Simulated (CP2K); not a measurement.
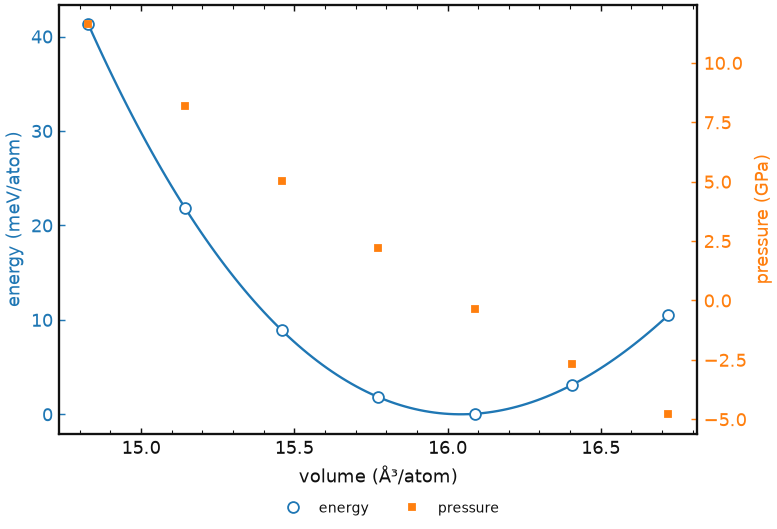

The figure shows the energy and pressure against volume for NbAl₃, space group I4/mmm (No. 139).

Starting cell:
```xyz
4
Lattice="5.0769 0.0000 0.0000 2.1816 4.5843 0.0000 -3.6292 -2.2921 2.7110" Properties=species:S:1:pos:R:3 pbc="T T T"
Nb    0.0000    0.0000    0.0000
Al    1.0908    2.2921    1.3555
Al    2.5384    0.0000    1.3555
Al    3.6292    2.2921    0.0000
```

Calculation (CP2K 2026.2): DFT in Gaussian orbitals with a plane-wave density, no spin polarisation; energies at scaled volumes of the given cell, shape and fractions fixed, counted from the fit's minimum, third-order Birch-Murnaghan fit. Level: PBE.

k mesh 10×10×10; occupations Fermi–Dirac; smearing width 0.05 eV; potentials GTH PBE with UZH TZVP basis; density cutoff 6123 eV; program settings ngrids 4, basis sets Nb TZVP-MOLOPT-PBE-GTH-q13, basis sets Al TZVP-MOLOPT-PBE-GTH-q3, cutoff ry 450 Ry, rel cutoff ry 60 Ry.

**What equilibrium volume and bulk modulus follow from the curve?**

A third-order Birch–Murnaghan fit gives V0 = 16.04 Å³/atom, B0 = 126 GPa and B′ = 4.0.

**How does the pressure vary with volume?**

It falls from 11.63 GPa at volume 14.83 Å³/atom to −4.79 GPa at 16.72 Å³/atom, and changes sign near 16.05 Å³/atom.

Caveats: shape and atomic fractions are frozen while scaling, which makes layered, chain and framework solids too stiff.

The computed values:

| volume (Å³/atom) | energy (meV/atom) | pressure (GPa) |
| --- | --- | --- |
| 14.83 | 41.31 | 11.63 |
| 15.14 | 21.87 | 8.17 |
| 15.46 | 8.92 | 5.04 |
| 15.77 | 1.83 | 2.21 |
| 16.09 | 0.05 | −0.36 |
| 16.41 | 3.09 | −2.69 |
| 16.72 | 10.48 | −4.79 |

Timing: the PBE equation of state behind this (4 atoms in its input) took 28 min of wall time on 2 threads of Intel Xeon Platinum 8375C (Ice Lake). The host was shared with other jobs.
